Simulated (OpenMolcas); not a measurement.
Multiconfigurational calculation for Co⁴⁺

- system: Co⁴⁺, among 6 point charges of −2 e at 1.82 Å, octahedron (Oh), whose field is part of the energies.
- method: state-averaged SS-CASPT2, IPEA shift 0.25, imaginary shift 0.1 hartree, closed shells 3s 3p correlated, active space 5 electrons in the shell 3d, basis ANO-RCC-VDZP, DKH2 scalar Hamiltonian, spin-orbit coupling by RASSI with atomic mean-field integrals (OpenMolcas)

### Output (extracts)
```
--- CASPT2 ---
Orbital specifications:
      -----------------------

      Symmetry species                           1   2
                                                ag  au
      Frozen orbitals                            2   3
      Inactive orbitals                          1   3
      Active orbitals                            5   0
      Secondary orbitals                         7  13
      Deleted orbitals                           0   0
      Number of basis functions                 15  19
Type of calculation                        SS-CASPT2
      Fock operator                              state-specific
      IPEA shift                                 0.25
      Real shift                                 0.00
      Imaginary shift                            0.10
      The input orbitals will be transformed to quasi-canonical
Reference energy:       -1401.9944345619
      E2 (Non-variational):      -0.2493092678
      Shift correction:          -0.0000472368
      E2 (Variational):          -0.2493565046
      Total energy:           -1402.2437910666
      Residual norm:              0.0000005094
      Reference weight:           0.96857
      Contributions to the CASPT2 correlation energy
      Active & Virtual Only:         -0.0455858500
      One Inactive Excited:          -0.1315811905
      Two Inactive Excited:          -0.0721422273
::    CASPT2 Root  1     Total energy:  -1402.24379107
--- CASPT2 ---
Orbital specifications:
      -----------------------

      Symmetry species                           1   2
                                                ag  au
      Frozen orbitals                            2   3
      Inactive orbitals                          1   3
      Active orbitals                            5   0
      Secondary orbitals                         7  13
      Deleted orbitals                           0   0
      Number of basis functions                 15  19
Type of calculation                        SS-CASPT2
      Fock operator                              state-specific
      IPEA shift                                 0.25
      Real shift                                 0.00
      Imaginary shift                            0.10
      The input orbitals will be transformed to quasi-canonical
Reference energy:       -1401.8072455947
      E2 (Non-variational):      -0.2600313635
      Shift correction:          -0.0000534748
      E2 (Variational):          -0.2600848384
      Total energy:           -1402.0673304331
      Residual norm:              0.0000006012
      Reference weight:           0.96653
      Contributions to the CASPT2 correlation energy
      Active & Virtual Only:         -0.0493703015
      One Inactive Excited:          -0.1372834761
      Two Inactive Excited:          -0.0733775859
Reference energy:       -1401.8072455947
      E2 (Non-variational):      -0.2606406246
      Shift correction:          -0.0000551679
      E2 (Variational):          -0.2606957925
      Total energy:           -1402.0679413872
      Residual norm:              0.0000001834
      Reference weight:           0.96636
      Contributions to the CASPT2 correlation energy
      Active & Virtual Only:         -0.0495619160
      One Inactive Excited:          -0.1375990531
      Two Inactive Excited:          -0.0734796555
::    CASPT2 Root  1     Total energy:  -1402.06733043
::    CASPT2 Root  2     Total energy:  -1402.06794139
::    CASPT2 Root  3     Total energy:  -1402.06754577
::    CASPT2 Root  4     Total energy:  -1402.06279721
::    CASPT2 Root  5     Total energy:  -1402.06269470
::    CASPT2 Root  6     Total energy:  -1402.06275076
::    CASPT2 Root  7     Total energy:  -1402.06127887
::    CASPT2 Root  8     Total energy:  -1402.06134423
::    CASPT2 Root  9     Total energy:  -1402.06035234
::    CASPT2 Root 10     Total energy:  -1402.03310605
::    CASPT2 Root 11     Total energy:  -1402.03387042
::    CASPT2 Root 12     Total energy:  -1402.03377291
::    CASPT2 Root 13     Total energy:  -1402.02767683
::    CASPT2 Root 14     Total energy:  -1402.02774627
::    CASPT2 Root 15     Total energy:  -1402.02764610
::    CASPT2 Root 16     Total energy:  -1402.02488557
::    CASPT2 Root 17     Total energy:  -1402.02482563
::    CASPT2 Root 18     Total energy:  -1401.94763795
::    CASPT2 Root 19     Total energy:  -1401.94788372
::    CASPT2 Root 20     Total energy:  -1401.94814882
::    CASPT2 Root 21     Total energy:  -1401.94218168
::    CASPT2 Root 22     Total energy:  -1401.94202231
::    CASPT2 Root 23     Total energy:  -1401.94205646
::    CASPT2 Root 24     Total energy:  -1401.94336808
--- CASPT2 ---
Orbital specifications:
      -----------------------

      Symmetry species                           1   2
                                                ag  au
      Frozen orbitals                            2   3
      Inactive orbitals                          1   3
      Active orbitals                            5   0
      Secondary orbitals                         7  13
      Deleted orbitals                           0   0
      Number of basis functions                 15  19
Type of calculation                        SS-CASPT2
      Fock operator                              state-specific
      IPEA shift                                 0.25
      Real shift                                 0.00
      Imaginary shift                            0.10
      The input orbitals will be transformed to quasi-canonical
Reference energy:       -1401.7266987107
      E2 (Non-variational):      -0.2580737488
      Shift correction:          -0.0000540115
      E2 (Variational):          -0.2581277603
      Total energy:           -1401.9848264710
      Residual norm:              0.0000001230
      Reference weight:           0.96691
      Contributions to the CASPT2 correlation energy
      Active & Virtual Only:         -0.0469609716
      One Inactive Excited:          -0.1452727153
      Two Inactive Excited:          -0.0658400619
Reference energy:       -1401.7266987107
      E2 (Non-variational):      -0.2580769446
      Shift correction:          -0.0000540122
      E2 (Variational):          -0.2581309568
      Total energy:           -1401.9848296675
      Residual norm:              0.0000001231
      Reference weight:           0.96691
      Contributions to the CASPT2 correlation energy
      Active & Virtual Only:         -0.0469620192
      One Inactive Excited:          -0.1452746232
      Two Inactive Excited:          -0.0658403022
::    CASPT2 Root  1     Total energy:  -1401.98482647
::    CASPT2 Root  2     Total energy:  -1401.98482967
::    CASPT2 Root  3     Total energy:  -1401.98499107
::    CASPT2 Root  4     Total energy:  -1401.98315315
::    CASPT2 Root  5     Total energy:  -1401.98085533
::    CASPT2 Root  6     Total energy:  -1401.98113956
::    CASPT2 Root  7     Total energy:  -1401.98115760
::    CASPT2 Root  8     Total energy:  -1401.98126277
::    CASPT2 Root  9     Total energy:  -1401.98093895
::    CASPT2 Root 10     Total energy:  -1401.98114139
::    CASPT2 Root 11     Total energy:  -1401.97879004
::    CASPT2 Root 12     Total energy:  -1401.97883598
::    CASPT2 Root 13     Total energy:  -1401.97646708
::    CASPT2 Root 14     Total energy:  -1401.96969282
::    CASPT2 Root 15     Total energy:  -1401.96969285
::    CASPT2 Root 16     Total energy:  -1401.97016663
::    CASPT2 Root 17     Total energy:  -1401.96393492
::    CASPT2 Root 18     Total energy:  -1401.96397323
::    CASPT2 Root 19     Total energy:  -1401.95509109
::    CASPT2 Root 20     Total energy:  -1401.95510230
::    CASPT2 Root 21     Total energy:  -1401.95512202
::    CASPT2 Root 22     Total energy:  -1401.94748709
::    CASPT2 Root 23     Total energy:  -1401.94572581
::    CASPT2 Root 24     Total energy:  -1401.94588270
::    CASPT2 Root 25     Total energy:  -1401.94586167
::    CASPT2 Root 26     Total energy:  -1401.92824711
::    CASPT2 Root 27     Total energy:  -1401.92827417
::    CASPT2 Root 28     Total energy:  -1401.92826573
::    CASPT2 Root 29     Total energy:  -1401.92616412
::    CASPT2 Root 30     Total energy:  -1401.92593699
```

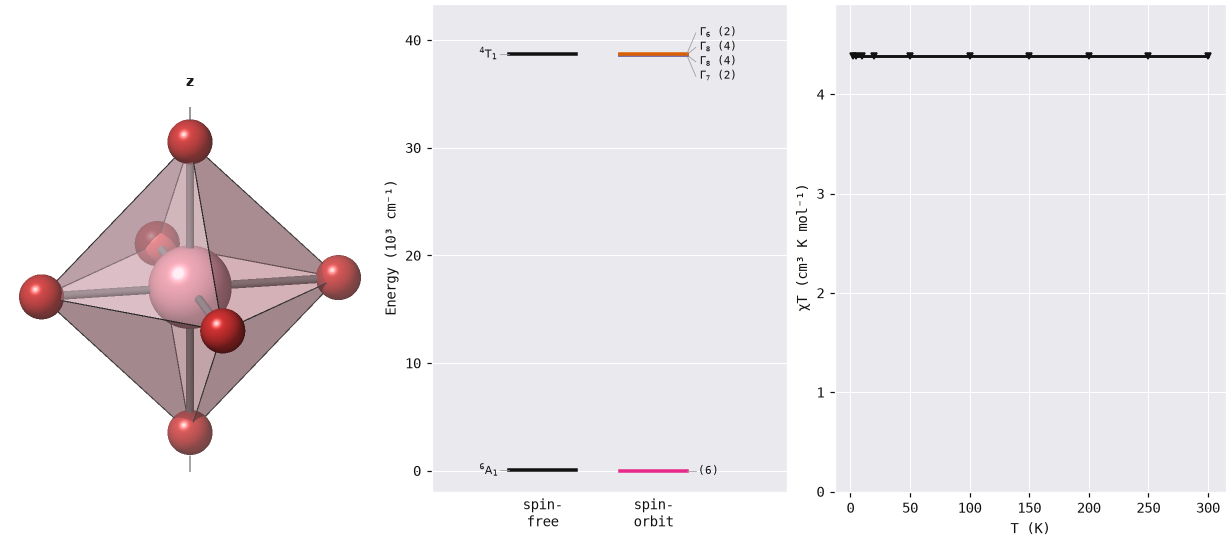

*Co⁴⁺ (3d⁵) among 6 point charges of −2 e at 1.82 Å, arranged as: octahedron (Oh), with its levels and susceptibility. Labels give the representation in O, Td, D4 or D3 as the site allows (double group for half-integer spin) where it could be assigned and, in brackets, the degeneracy; spin-free states, where drawn, share the zero of the spin-orbit levels. Powder susceptibility by Van Vleck's formula.*

The ground level is 6-fold degenerate, 100 % from states of spin multiplicity 6. The next level lies at 38,600 cm⁻¹ (Γ₇). The lowest spin-free state is ⁶A₁, from the free-ion S term. χT is 4.38 cm³ K mol⁻¹ at 2 K and 4.38 at 300 K, an effective moment of 5.92 μB.

### The input
```
&GATEWAY
Coord
1

Co 0.0 0.0 0.0
Basis=ANO-RCC-VDZP
Group=XYZ
NoMove
AngMom=0.0 0.0 0.0
AMFI
XField
3 Angstrom 0
1.820000 0.000000 0.000000 -2.000000
0.000000 1.820000 0.000000 -2.000000
0.000000 0.000000 1.820000 -2.000000
&SEWARD
&RASSCF
FileOrb=start.orb
Symmetry=1
Spin=6
nActEl=5 0 0
Inactive=3 6
Ras2=5 0
CIRoot=1 1 1
SDav=1
CIMx=300
Iter=120 100
PrWF=0.3
OrbListing=Nothing
MaxOrb=0
>>> COPY $Project.JobIph JOB001
&RASSCF
FileOrb=start.orb
Symmetry=1
Spin=4
nActEl=5 0 0
Inactive=3 6
Ras2=5 0
CIRoot=24 24 1
SDav=24
CIMx=300
Iter=120 100
PrWF=0.3
OrbListing=Nothing
MaxOrb=0
>>> COPY $Project.JobIph JOB002
&RASSCF
FileOrb=start.orb
Symmetry=1
Spin=2
nActEl=5 0 0
Inactive=3 6
Ras2=5 0
CIRoot=75 75 1
SDav=75
CIMx=300
Iter=120 100
PrWF=0.3
OrbListing=Nothing
MaxOrb=0
>>> COPY $Project.JobIph JOB003
&RASSI
NrOfJobIphs=3 1 24 75
1
1 2 3 4 5 6 7 8 9 10 11 12 13 14 15 16 17 18 19 20 21 22 23 24
1 2 3 4 5 6 7 8 9 10 11 12 13 14 15 16 17 18 19 20 21 22 23 24 25 26 27
28 29 30 31 32 33 34 35 36 37 38 39 40 41 42 43 44 45 46 47 48 49 50 51
52 53 54 55 56 57 58 59 60 61 62 63 64 65 66 67 68 69 70 71 72 73 74 75
IphNames
JOB001
JOB002
JOB003
EJob
SpinOrbit
DIPRint=1.0
SOCoupling=1000.0
Subsets=2
Property=9
'ANGMOM' 1 'ANGMOM' 2 'ANGMOM' 3 'MLTPL  1' 1 'MLTPL  1' 2 'MLTPL  1' 3
'AMFI' 1 'AMFI' 2 'AMFI' 3
SOProperty=3
'ANGMOM' 1 'ANGMOM' 2 'ANGMOM' 3
>>> COPY JOB001 $Project.JobIph
&CASPT2
Multistate=1 1
Frozen=2 3
IPEA=0.25
Imaginary=0.1
MaxIter=60
WThr=0.0 0.3 0.05
PrWF=0.5
NoMix
>>> COPY JOB002 $Project.JobIph
&CASPT2
Multistate=24 1 2 3 4 5 6 7 8 9 10 11 12 13 14 15 16 17 18 19 20 21 22
23 24
NoMult
Frozen=2 3
IPEA=0.25
Imaginary=0.1
MaxIter=60
WThr=0.0 0.3 0.05
PrWF=0.5
NoMix
>>> COPY JOB003 $Project.JobIph
&CASPT2
Multistate=75 1 2 3 4 5 6 7 8 9 10 11 12 13 14 15 16 17 18 19 20 21 22
23 24 25 26 27 28 29 30 31 32 33 34 35 36 37 38 39 40 41 42 43 44 45 46
47 48 49 50 51 52 53 54 55 56 57 58 59 60 61 62 63 64 65 66 67 68 69 70
71 72 73 74 75
NoMult
Frozen=2 3
IPEA=0.25
Imaginary=0.1
MaxIter=60
WThr=0.0 0.3 0.05
PrWF=0.5
NoMix
```

The file start.orb holds starting orbitals from an earlier step. A driver script formed the levels outside the program, from RASSI's spin-orbit matrix and the CASPT2 energies (for multi-state variants, the effective Hamiltonian), averaged over the components of each term or state. The log and the time are those of the CASPT2 step.

Run as:
```bash
OMP_NUM_THREADS=1 MOLCAS_MEM=1689 MOLCAS_PROJECT=a pymolcas a.inp > a.log  # once for each step of the input, in one work folder
```

### Results in brief

- outcome: converged
- energy of the lowest spin-free term: −1402.24379 hartree
- energy of the lowest spin-orbit level: −1402.24404 hartree
- CASPT2 correlation energy: −0.2494 hartree
- largest spread among components of a term: 167.8 cm⁻¹
- lowest reference weight: 0.959
- hardware: 1 thread of Arm Neoverse V1, 24 GiB of memory available, shared host
- wall time: 6.7 s

### Notes

The components of ⁴T1, which symmetry makes degenerate, are split by 168 cm⁻¹ in CASPT2, and those of 8 more by over 50 cm⁻¹. This is an artefact; the levels of such states rest on averages and are uncertain by about as much. Caveats: point charges lack covalency, field too small at true ligand charges; small active space favours high spin, ground spin may be wrong.
